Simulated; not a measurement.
# The hydrogen on a lattice site H_F in KF (Fm-3m) at charge 0, part 2 of 2

How does the lattice of KF (Fm-3m) respond to H_F at charge 0, and which states lie at the filling edge? The model is a cell of 54 host atoms with 1 F taken out and 1 H put in.

Plane-wave PAW DFT, PBEsol and HSE06; relaxation and single points of a defect supercell.

So far: The structure; Relaxing the atoms, PBEsol.

## 3. Relaxation, HSE06

Level of this step: plane-wave PAW DFT, HSE06; relaxation of all atoms of a supercell; PAW set soft_1.

A change of functional changes the forces, most of all where a carrier localises, so the structure is relaxed again under HSE06.

The sampling is now the zone centre alone.

q0.hrelax/input.yaml

```yaml
crystal:
  checkpoint: "../q0.relax.run"
  host: checkpoint
basis:
  ecutwfc: 420
  xc_grid: 2
hamiltonian:
  xc: hse06
  pseudopotentials: { kind: paw, paw: { folder: soft_1 } }
kpoints:
  mp_grid: { grid: [1, 1, 1] }
scf:
  occupations: { method: fixed }
  max_iter: 80
output:
  forces: true
  charged_corrections:
    epsilon: 2.02
    static_epsilon: 6.21
    defect_position: [0.5, 0.5, 0.5]
relax:
  f_tol: 0.03
  max_steps: 40
  escape_saddle: false
checkpoint:
  read: "../q0.relax.run"
  write: "../q0.hrelax.run"
  compress: false
  write_wavefunctions: true
  write_every: 100000
```

The run is started by

```
$ dft run input.yaml --threads 8 --pin off --max-ram 18841MiB --backend cpu --events-out ev --progress --plain --runs-dir out
```

Numbers of over 12 decimals in the logs are rounded to 6 here.

What it wrote:

```text
[...]
Warning: checkpoint.read: hamiltonian.xc differs: saved pbesol, current hse06; the SCF iterates under this deck's functional from the saved state
crystal.checkpoint: the structure is that of <dir>, a `relax` run, at its step 4: its result, under pbesol at a charge of 0 e; 54 atoms read, 0 with a starting moment; this deck's functional is hse06; crystal.structure_sha256 for this input is
exact exchange: scf.exx.singularity resolves to wigner_seitz, which cuts the screened interaction at the faces of the exchange supercell's Wigner-Seitz cell, so that each pair interacts once, at the shortest of its separations (the periodic images that this [...]
[...]
davidson cushion auto → on  (no smearing: the cushion is to keep the highest requested band from converging to the state above it; pin scf.eigensolver.cushion to override)
Crystal: 54 atoms, lattice volume = 1009.949 Å³
Basis set: ecut = 420 eV, 19795 PW (Γ), exchange–correlation on 160×160×160 points (8 copies of the dense FFT grid, shifted against one another)
Bands: 267, of which v1, the nominal top of the filled ones, is band 213 counted from 1 (212 counted from 0)
Symmetry: 1 space group operations
[...]
k-points: 1
[...]
SCF iter   8: F=-62622.579635 eV  HF=-62622.579635 eV  |F-HF|=9.23e-9  |Δ(HF+E_count)|=   7.61e-8  Δρ=2.20e-6  dr2=2.38e-8  ethr=2.48e-11  ⟨swp⟩=6.0  Hψ=816  notcnv=0  defer=1
SCF 1 converged in 8 iterations: F = -62622.579635 eV  dr2 = 2.38e-8
[...]
Exchange kernel: α = 0.2500, screened, ω = 0.2079 Å⁻¹, Wigner–Seitz truncation, v(0) = 920.7640 eV·Å³, q-mesh 1×1×1, nearest image of the exchange supercell L = 11.26 Å, pair-density grid 45×45×45, without the augmentation charges, whose exchange is taken in [...]
Frozen-core exchange: fock
[...]
SCF iter   1: F=—  HF=-62641.784002 eV  |F-HF|=—  |Δ(HF+E_count)|=         —  Δρ=7.24e-3  dr2=6.73e-1  ethr=7.19e-5  ⟨swp⟩=5.0  Hψ=1455  notcnv=0
eigensolver tolerance schedule calibrated: the retry pair's looser diagonalisation under-reported the residual by θ = 0.50 (0.16/decade); [...]
SCF iter   2: F=—  HF=-62641.608338 eV  |F-HF|=—  |Δ(HF+E_count)|=   1.76e-1  Δρ=5.61e-3  dr2=1.12e-1  ethr=5.69e-5  ⟨swp⟩=4.0  Hψ=844  notcnv=0
[...]
SCF iter   7: F=-62641.659905 eV  HF=-62641.659910 eV  |F-HF|=5.70e-6  |Δ(HF+E_count)|=   7.57e-4  Δρ=3.91e-5  dr2=1.93e-5  ethr=3.96e-9  ⟨swp⟩=5.0  Hψ=1067  notcnv=0
SCF 2 stopped early in 7 iterations: F = -62641.659905 eV  dr2 = 1.93e-5
  Residual-converged pass: ⟨swp⟩=3.0  Hψ=649  notcnv=0  max |occ|·‖R‖ = 5.1e-6 eV (tolerance 6.7e-6 eV)  dr2=1.93e-5  dr2_onsite=1.03e-6  max |Δocc| = 0.0e0
hybrid outer 1: dexx = +1.012e-1 eV, tail = 1.75e-4 eV
SCF iter   1: F=—  HF=-62641.661261 eV  |F-HF|=—  |Δ(HF+E_count)|=         —  Δρ=8.80e-5  dr2=5.28e-5  ethr=2.05e-7  ⟨swp⟩=3.0  Hψ=668  notcnv=0
[...]
SCF iter   4: F=-62641.661247 eV  HF=-62641.661247 eV  |F-HF|=7.66e-8  |Δ(HF+E_count)|=   2.16e-8  Δρ=3.64e-6  dr2=8.31e-8  ethr=3.79e-11  ⟨swp⟩=4.0  Hψ=807  notcnv=0
SCF 3 converged in 4 iterations: F = -62641.661247 eV  dr2 = 8.31e-8
[...]
hybrid outer 2: dexx = +2.007e-6 eV, tail = 2.27e-7 eV, Δε = 1.85e-3 eV (about 7.28e-5 eV left of the loop's levels), ΔF = 1.32e-3 eV/Å (tail 3.28e-4)
relax step   1: F+E_penalty+E_count = -62641.66124796 eV  Δ(F+E_penalty+E_count) = +0.000e0 eV  max|allowed force component| = 3.587e-2 eV/Å  Δτ_max = 0.0000 Å  (19 SCF iters, accepted)
[...]
relax step   2: F+E_penalty+E_count = -62641.66028280 eV  Δ(F+E_penalty+E_count) = +9.652e-4 eV  max|allowed force component| = 4.517e-2 eV/Å  Δτ_max = 0.0253 Å  (12 SCF iters, rejected (line search))
[...]
relax step   3: F+E_penalty+E_count = -62641.66253061 eV  Δ(F+E_penalty+E_count) = -1.283e-3 eV  max|allowed force component| = 1.809e-3 eV/Å  Δτ_max = 0.0108 Å  (10 SCF iters, accepted)
hybrid SCF converged: 2 outer / 10 inner (+0 warm-up), last move |dexx| = 1.79e-6 eV, tail = 4.20e-8 eV
Stability not checked: this state was not tested for a lower state beside it, because the functional holds exact exchange (a hybrid, or Hartree-Fock), whose exchange loop this test does not read (fock_operator; see scf.lower_state_search)
Free energy (F): -62641.662531 eV
[...]
Internal energy: -62641.662531 eV  (E = F + TS)
E sigma→0 (E₀):  -62641.662531 eV
Fermi energy:    2.989732 eV
[...]
--- Forces (eV/Å), atoms counted from 1 ---
  atom   1  K      0.00031264    -0.00015920     0.00033168
  atom   2  F      0.00029650     0.00017992     0.00053683
  [... 13 atoms left out ...]
  atom  16  F      0.00030324    -0.00013272     0.00048061
  [... 7 atoms left out ...]
  atom  24  F      0.00006765     0.00000269    -0.00025939
  [... 3 atoms left out ...]
  atom  28  H      0.00056935    -0.00024414     0.00000978
  atom  29  K      0.00001754     0.00001329     0.00183862
  atom  30  F      0.00015315     0.00010629    -0.00008896
  [... 2 atoms left out ...]
  atom  33  K     -0.00021229     0.00106870    -0.00001633
  [... 1 atom left out ...]
  atom  35  K     -0.00166687     0.00012508     0.00005409
  [... 9 atoms left out ...]
  atom  45  K      0.00119204     0.00020359     0.00004239
  [... 1 atom left out ...]
  atom  47  K      0.00001277    -0.00167541     0.00016338
  [... 3 atoms left out ...]
  atom  51  K      0.00030203    -0.00021206    -0.00147227
  [... 3 atoms left out ...]
  max |Σ_I F_I| component: 1.60e-3 eV/Å
--- Band table (eV) ---
[...]
guard bands above this table: 25 of the run's 267 bands. The solve was not asked for them (output.publish_guard_bands: true or output.eigenvalues: true publishes all)
--- Relaxed structure (3 steps of the walk, 2 accepted, 0 SCFs on fresh bases) ---
  F+E_penalty+E_count = -62641.66253061 eV   max|allowed force component| = 1.809e-3 eV/Å
  atoms:
    - { symbol: K, position: [0.000330, -6.15780367835557e-5, -0.000215] }
    - { symbol: F, position: [0.166934, 0.166620, 0.166344] }
    [... 13 atoms left out ...]
    - { symbol: F, position: [0.166478, 0.833838, 0.499734] }
    [... 7 atoms left out ...]
    - { symbol: F, position: [0.500321, 0.166110, 0.833599] }
    [... 3 atoms left out ...]
    - { symbol: H, position: [0.500358, 0.499925, 0.499754] }
    - { symbol: K, position: [0.331415, 0.331080, 0.668650] }
    - { symbol: F, position: [0.500311, 0.499987, 0.833574] }
    [... 2 atoms left out ...]
    - { symbol: K, position: [0.331468, 0.668834, 0.330888] }
    [... 1 atom left out ...]
    - { symbol: K, position: [0.331431, 0.668870, 0.668617] }
    [... 9 atoms left out ...]
    - { symbol: K, position: [0.669197, 0.331110, 0.330856] }
    [... 1 atom left out ...]
    - { symbol: K, position: [0.669212, 0.331070, 0.668650] }
    [... 3 atoms left out ...]
    - { symbol: K, position: [0.669217, 0.668845, 0.330867] }
    [... 3 atoms left out ...]
```

Run time: 1.8 min. Hardware: 8 threads of Arm Neoverse V2, shared host; peak memory 2.1 GiB.

Step by step:

| step | energy less that of the first step (eV) | largest force component (eV/Å) |
| --- | --- | --- |
| 1 | 0.0000 | 0.0359 |
| 2 | 0.0010 | 0.0452 |
| 3 | -0.0013 | 0.0018 |

Relaxation step 2 was tried and not accepted.

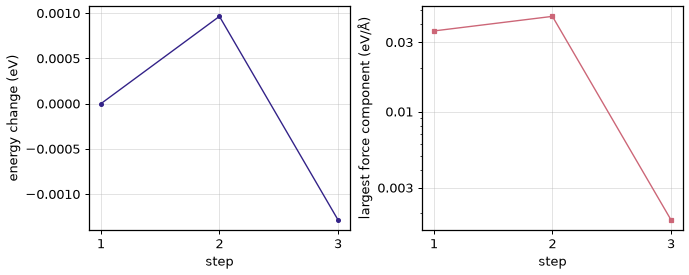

Energy and largest force along the relaxation.

The atoms that moved most (Å):

| atom | dx | dy | dz | length |
| --- | --- | --- | --- | --- |
| K29 | -0.001 | 0.000 | 0.011 | 0.011 |
| K35 | -0.009 | 0.001 | 0.001 | 0.010 |
| K47 | 0.000 | -0.009 | 0.003 | 0.009 |
| K51 | 0.002 | -0.003 | -0.007 | 0.007 |
| F42 | 0.001 | -0.007 | 0.000 | 0.007 |
| F26 | 0.005 | 0.002 | 0.002 | 0.006 |
| F6 | -0.002 | -0.001 | 0.005 | 0.006 |
| H28 | 0.005 | -0.003 | 0.000 | 0.006 |

The largest force component ends at 0.0018 eV/Å, within the tolerance of 0.03 eV/Å. The energy fell by 0.00 eV.

Neighbours of H28 at the end:

| atom | distance (Å) |
| --- | --- |
| K45 | 2.689 |
| K47 | 2.690 |
| K33 | 2.690 |
| K51 | 2.690 |
| K29 | 2.690 |
| K35 | 2.690 |
| F40 | 3.759 |
| F22 | 3.759 |
| F30 | 3.759 |
| F24 | 3.760 |
| F46 | 3.760 |
| F44 | 3.760 |
| F10 | 3.760 |
| F32 | 3.760 |
| F12 | 3.760 |
| F26 | 3.760 |

## 4. Single point

The energy is taken again at one point at (¼, ¼, ¼), on the same structure. This run also reports how far each state near the gap is spread.

The sampling is now one point at (¼, ¼, ¼).

q0.hybq/input.yaml

```yaml
crystal:
  checkpoint: "../q0.hrelax.run"
  host: checkpoint
basis:
  ecutwfc: 420
  xc_grid: 2
hamiltonian:
  xc: hse06
  pseudopotentials: { kind: paw, paw: { folder: soft_1 } }
kpoints:
  mp_grid: { grid: [1, 1, 1], shift: [0.25, 0.25, 0.25] }
scf:
  occupations: { method: fixed }
  max_iter: 80
output:
  forces: true
  charged_corrections:
    epsilon: 2.02
    static_epsilon: 6.21
    defect_position: [0.5, 0.5, 0.5]
  eigenvalues: true
  eigenstates: { localisation: true }
  populations: true
checkpoint:
  read: "../q0.hrelax.run"
  write: "../q0.hybq.run"
  compress: false
  write_wavefunctions: false
  write_every: 100000
```

What it wrote:

```text
[...]
Warning: kpoints.mp_grid.shift: disabling space-group detection — at a shift other than 0 and half a step a hybrid functional's run that is held to the crystal's symmetry can end above its lowest state, and by default nothing tells of it, so the full k-mesh [...]
[...]
Crystal: 54 atoms, lattice volume = 1009.949 Å³
Basis set: ecut = 420 eV, 19795 PW (Γ), exchange–correlation on 160×160×160 points (8 copies of the dense FFT grid, shifted against one another)
Bands: 267, of which v1, the nominal top of the filled ones, is band 213 counted from 1 (212 counted from 0)
Symmetry: 1 space group operations
k-points: 1
[...]
Stability of the state it starts from, as read at its close in the unpolarized treatment: not read, because the functional holds exact exchange (a hybrid, or Hartree-Fock), whose exchange loop this test does not read (fock_operator)
[...]
atom  33  K     -0.00054107     0.00287337    -0.00021983
  [... 1 atom left out ...]
  atom  35  K     -0.00351030     0.00034054     0.00028383
  [... 9 atoms left out ...]
  atom  45  K      0.00305218     0.00001397    -0.00007048
  [... 1 atom left out ...]
  atom  47  K      0.00017333    -0.00349356     0.00038380
  [... 3 atoms left out ...]
  atom  51  K      0.00052136     0.00001020    -0.00332936
  [... 3 atoms left out ...]
  max |Σ_I F_I| component: 3.58e-5 eV/Å
--- Band table (eV) ---
[...]
--- Löwdin populations: 54 sites ---
  site symbol       q [e]
     0      K      8.1282
     1      F      7.8044
  [... 7 atoms left out ...]
     9      F      7.8049
  [... 1 atom left out ...]
    11      F      7.8048
  [... 3 atoms left out ...]
    15      F      7.8048
  [... 11 atoms left out ...]
    27      H      1.6196
    28      K      8.1604
  [... 3 atoms left out ...]
    32      K      8.1604
  [... 1 atom left out ...]
    34      K      8.1604
  [... 9 atoms left out ...]
    44      K      8.1604
  [... 1 atom left out ...]
    46      K      8.1604
  [... 3 atoms left out ...]
    50      K      8.1604
  [... 3 atoms left out ...]
  spilling = 0.004282 (of n_electrons = 426.000000)
[key lines of the parts left out:]
Free energy (F): -62641.664684 eV
Fermi energy:    3.000465 eV
```

Elapsed: 1.8 min, on 8 threads; peak memory 2.7 GiB; 14 min of CPU time.

Under HSE06 at one point at (¼, ¼, ¼) the largest force component on this structure is 0.00 eV/Å.

States next to the filling edge at the first k-point, on the run's own zero (eigenstates.tsv). The participation number counts the atoms that a state is spread over, of 54; bands count from 0.

| spin | band | energy (eV) | occupation | participation | largest share on | share |
| --- | --- | --- | --- | --- | --- | --- |
| both | 207 | -0.135 | 2.00 | 19.2 | F54 | 0.08 |
| both | 208 | -0.135 | 2.00 | 19.1 | F54 | 0.08 |
| both | 209 | -0.133 | 2.00 | 22.2 | F8 | 0.06 |
| both | 210 | -0.098 | 2.00 | 23.8 | F54 | 0.06 |
| both | 211 | -0.098 | 2.00 | 23.8 | F54 | 0.06 |
| both | 212 | 3.001 | 2.00 | 1.4 | H28 | 0.83 |
| both | 213 | 8.547 | 0.00 | 53.1 | F4 | 0.02 |
| both | 214 | 9.738 | 0.00 | 48.7 | H28 | 0.05 |
| both | 215 | 10.081 | 0.00 | 19.9 | H28 | 0.15 |
| both | 216 | 10.081 | 0.00 | 19.9 | H28 | 0.15 |
| both | 217 | 10.405 | 0.00 | 33.6 | H28 | 0.09 |

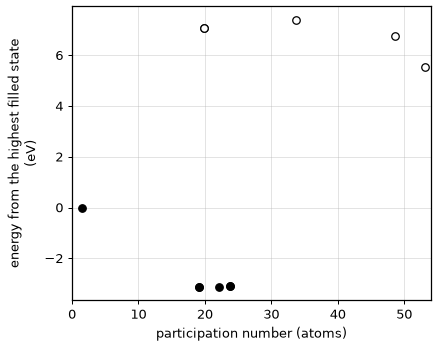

States next to the filling edge at the first k-point: energy against spread. Filled marks are occupied, open marks empty.

Under HSE06 at one point at (¼, ¼, ¼), the highest filled state is spread over 1 of 54 atoms, and the lowest empty one, 5.55 eV above it, is spread over 53 of 54 atoms.

Valence electrons by atom (Löwdin), nearest atoms first, with the excess over far atoms of the same element, which can also hold differences between inequivalent host sites (the log counts sites from 0):

| atom | distance from the centre (Å) | electrons | excess |
| --- | --- | --- | --- |
| H28 | 0.00 | 1.620 | - |
| K35 | 2.69 | 8.160 | 0.033 |
| K29 | 2.69 | 8.160 | 0.033 |
| K33 | 2.69 | 8.160 | 0.033 |
| K47 | 2.69 | 8.160 | 0.033 |
| K45 | 2.69 | 8.160 | 0.033 |
| K51 | 2.69 | 8.160 | 0.033 |
| F12 | 3.76 | 7.805 | 0.000 |

From the caveats of place-levels on the HSE06 run of this state at one point at (¼, ¼, ¼), each cut to its opening words:

- charge 0: its alignment with the host at atomic sites is doubtful: the cell is too small to show whether the defect's potential has decayed: take a larger one

## 5. Outcome

- charge: 0
- total moment: none, the run has no spin polarisation
- energy gained in the first finished relaxation of this state as set up: 0.20 eV, from the randomly displaced start
- largest displacement from the ideal sites (HSE06): 0.04 Å, counted against the far atoms
- neighbours of H28 (HSE06): K 2.69, K 2.69, K 2.69, K 2.69, K 2.69, K 2.69 Å
- move of H28 off its site: 0.00 Å
- highest filled state at the first k-point: spread over 1 of 54 atoms
- lowest empty state at the first k-point: 5.55 eV above it, spread over 53 of 54 atoms

In words: At charge 0 the cell relaxes by 0.20 eV from its start (a figure that depends in part on that start) in its first finished relaxation; after the last one (HSE06) atoms stand up to 0.04 Å from the ideal sites; at the first k-point the highest filled state is spread over 1 of 54 atoms and the lowest empty one lies 5.55 eV above it. place-levels (HSE06) holds charge 0 at 0 μB, and puts (+1/0) at 2.71 eV and (0/−1) at 8.35 eV (with band filling) above the valence top, with a gap of 8.30 eV. The energy fell by 0.200 eV from the randomly displaced start; against the sites as typed, K29 ends farthest off, by 0.05 Å, once the mean shift is taken out. Under HSE06, first to last step the energy falls by 0.001 eV; the largest move, 0.011 Å, is that of K29. Keep in mind: one k-point off the zone centre stands for the whole zone.

[Logs are printed without paths, hosts, clocks, repeated set-up lines and the standing remarks that a program may print on its own settings, such as how far it seeks lower states.]

[Hosts, paths, dates, database ids (printed as entryN), source tags and the programs' standing remarks are cut or masked in the printed files.]

[A defect's name tells the site on which it was built; relaxed atoms can leave that site.]

[For some hosts the program warned that the k-mesh of the response run may be too coarse for force constants and the static dielectric constant; such warnings are not shown here.]
